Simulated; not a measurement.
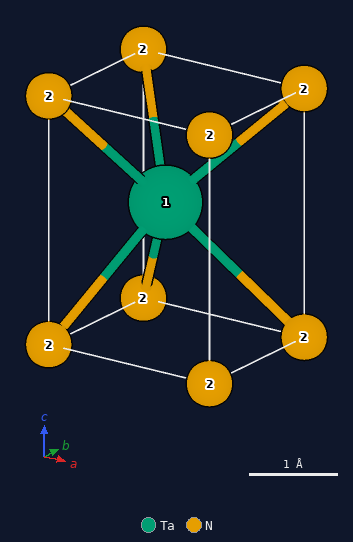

*The structure (ball-and-stick view of the cell of the calculation, seen slightly off an axis; atoms are numbered from 1 in the order of the input). An atom can appear more than once, as a periodic image.*

**Run report: TaN, single-point calculation**

TaN (2 atoms in the cell), computed with DFT PBE, scalar-relativistic, plane waves, PAW, no spin polarisation.

The structure derives from an entry of the Crystallography Open Database. Figures and captions count atoms from 1; the log counts them from 0 in places.

**Input**
```yaml
crystal:
  lattice:
    - [2.9379988584, 0.0, 0.0]
    - [-1.4689994292, 2.5443816477, 0.0]
    - [0.0, 0.0, 2.883]
  atoms:
    - { symbol: Ta, position: [0.3333333333, 0.6666666667, 0.5] }
    - { symbol: "N", position: [0.0, 0.0, 0.0] }
basis:
  ecutwfc: 420
kpoints:
  mp_grid: { grid: [6, 6, 6] }
hamiltonian:
  xc: pbe
scf:
  occupations: { method: gaussian, width: 0.1 }
output:
  forces: true
  stress: true
  eigenvalues: true
```

Launched with:
```bash
dft run input.yaml --threads 4 --pin off --max-ram 10240MiB --backend cpu --events-out ev --progress --plain --runs-dir out
```

**What the program printed**
```
Engine: dft, x86_64-unknown-linux-gnu
Pseudopotentials: kind: paw
Pseudopotential: Ta, paw, valence charge 13, recommended cutoff 420 eV (normal), Ta.paw
Pseudopotential: N, paw, valence charge 5, recommended cutoff 420 eV (normal), N.paw
Functional definition: PBE
  parameter kappa = 0.804
  parameter beta = 0.06672455060314922
  exchange = pbe_x(kappa = kappa, mu = beta*pi^2/3)
  correlation = pbe_c(beta = beta)
Crystal: 2 atoms, lattice volume = 21.552 Å³
Basis set: ecut = 420 eV, 405 PW (Γ), exchange–correlation on 40×40×40 points (8 copies of the dense FFT grid, shifted against one another)
Bands: 13, of which v1, the nominal top of the filled ones, is band 9 counted from 1 (8 counted from 0)
Symmetry: 12 space group operations
Space group: P-6m2 (ITA 187), of the structure as read, at distance tolerance 2.8e-5 Å
k-points: 28 of 216 (time reversal used)
Non-local potential: Ta, projectors of the file, l = 0: 3, l = 1: 2, l = 2: 2, l = 3: 1
Non-local potential: N, projectors of the file, l = 0: 2, l = 1: 2, l = 2: 1
PAW form: soft (Blöchl's): semilocal exchange-correlation on the pseudo side does not see the compensation charge
PAW one-centre angular grid: Ta, 590 points (default); XC on 64 Gauss nodes
PAW one-centre angular grid: N, 110 points (default); XC on 64 Gauss nodes
Initial density: superposition of atomic densities (neutral atoms: chi_scale 0, normalization atom), corrected by the library's trained network
Initial wavefunctions: pseudopotential atomic-orbital guess
Functional: x = pbe(κ = 0.804, μ = 0.2195149727645171), c = pbe(β = 0.06672455060314922)
SCF iter   1: F=—  HF=-10318.524191 eV  |F-HF|=—  |Δ(HF+E_count)|=         —  Δρ=7.74e-3  dr2=5.81e-3  ethr=1.77e-3  ⟨swp⟩=5.4  Hψ=1809  notcnv=0
preconditioner: auto → none  [insulator: Δε(μ)=0.105 eV  Ē_g=11.047 eV  σ=0.100 eV  W_gap=0.52  n_scr=8 (ndim 8)  ℏωp=25.3 eV  f_vac=0.000  D(μ)=0.25/eV (n_scr^D=0)  ε∞_Penn≈6.2]
SCF iter   2: F=—  HF=-10318.525622 eV  |F-HF|=—  |Δ(HF+E_count)|=   1.43e-3  Δρ=3.84e-3  dr2=1.26e-3  ethr=3.23e-5  ⟨swp⟩=2.1  Hψ=677  notcnv=0
SCF iter   3: F=—  HF=-10318.526165 eV  |F-HF|=—  |Δ(HF+E_count)|=   5.43e-4  Δρ=3.20e-4  dr2=1.33e-5  ethr=7.00e-6  ⟨swp⟩=2.5  Hψ=566  notcnv=0
SCF iter   4: F=—  HF=-10318.526172 eV  |F-HF|=—  |Δ(HF+E_count)|=   6.56e-6  Δρ=7.47e-5  dr2=3.27e-7  ethr=7.38e-8  ⟨swp⟩=2.0  Hψ=607  notcnv=0
iter 5 did not close the SCF: its close was put off for the readings that it lacked (scf_convergence_deferred on its scf_iter line)
SCF iter   5: F=-10318.526172 eV  HF=-10318.526172 eV  |F-HF|=2.63e-8  |Δ(HF+E_count)|=   4.67e-7  Δρ=1.58e-5  dr2=1.32e-8  ethr=1.82e-9  ⟨swp⟩=2.2  Hψ=513  notcnv=0
SCF iter   6: F=-10318.526172 eV  HF=-10318.526172 eV  |F-HF|=1.44e-10  |Δ(HF+E_count)|=   2.84e-8  Δρ=1.57e-6  dr2=2.47e-10  ethr=7.34e-11  ⟨swp⟩=2.0  Hψ=1241  notcnv=0
SCF 1 converged in 6 iterations: F = -10318.526172 eV  dr2 = 2.47e-10
  greatest PAW one-centre occupation: 0.999 electrons in one spin orbital (limit 2), on the Ta atom at site 0 (counted from 0), in its partial waves of l = 0
SCF converged after 6 iterations
Free energy (F): -10318.526172 eV
Harris-Foulkes:  -10318.526172 eV  (|F-HF|=1.44e-10)
Internal energy: -10318.524973 eV  (E = F + TS)
E sigma→0 (E₀):  -10318.525573 eV
Entropy (-TS):   -0.001199 eV (-0.600 meV/atom)
Fermi energy:    20.448992 eV
--- Per-component energies (eV) ---
  E_band       = -52.005083
  E_kinetic    = 499.832534
  E_local      = -603.138762  (includes V_loc(G=0)·N_el)
  E_nonlocal   = 59.780165
  E_hartree    = 203.443253
  E_xc         = -280.132253
  E_vxc        = -282.612644  (∫ρ·V_xc dr)
  E_paw        = -8524.286536  (= ΣΔE_a)
  E_vpaw       = -132.753028  (= ΣTr[D̂ρ^β])
  E_aug_tail   = 0.000201  (compensation charges beyond the density's cutoff)
  E_ewald      = -1674.023574
  E_smearing   = -0.001199  (= −TS)
  E_closure    = 0.000000  (closes the sum)
  Σ components = -10318.526172   (vs F -10318.526172, Δ=0.00e0)
--- Forces (eV/Å), atoms counted from 1 ---
  atom   1  Ta    -0.00000000     0.00000000     0.00000000
  atom   2  N      0.00000000     0.00000000     0.00000000
  max |Σ_I F_I| component: 1.11e-16 eV/Å
--- Stress (GPa, compression-positive) ---
        4.367239       0.000000       0.000000
        0.000000       4.367239       0.000000
        0.000000       0.000000       5.353762
  P = ⅓ Tr σ = 4.6961 GPa (46.961 kbar)
--- Band table (eV; the first three rows and the last of 28) ---
  k-point 0: bands = ["-48.1999", "-14.5532", "-14.2829", "-14.2829", "2.4811", "15.6730", "15.6730", "16.0400", "17.3045", "22.4394", "23.8223", "23.8223", "24.2597"]
  k-point 1: bands = ["-48.1872", "-14.7985", "-14.2629", "-14.2629", "3.0261", "14.4403", "15.8877", "15.8877", "18.6797", "21.9145", "21.9145", "23.3473", "25.1539"]
  k-point 2: bands = ["-48.1619", "-15.2607", "-14.2225", "-14.2225", "4.2802", "12.1074", "16.3120", "16.3120", "20.4834", "20.4834", "21.2086", "24.3368", "24.3368"]
  k-point 27: bands = ["-48.0656", "-15.1816", "-14.8979", "-14.8294", "4.5016", "12.0261", "13.6848", "16.3335", "19.8769", "24.7018", "25.2880", "26.9607", "27.7992"]
```

**Results in brief**

- outcome: converged
- space group (tolerance 0.01 Å): P-6m2 (187)
- electrons treated: 18
- free energy: −10318.5262 eV
- Fermi energy: 20.449 eV
- gap on the k-point mesh: none (metallic)
- pressure: 4.70 GPa
- largest force (length of the vector): under 0.001 eV/Å
- hardware: 4 threads of Intel Xeon (Granite Rapids), 32 GiB of memory available, shared host
- peak memory: 0.33 GiB

Spin–orbit coupling is left out, which matters for Ta.
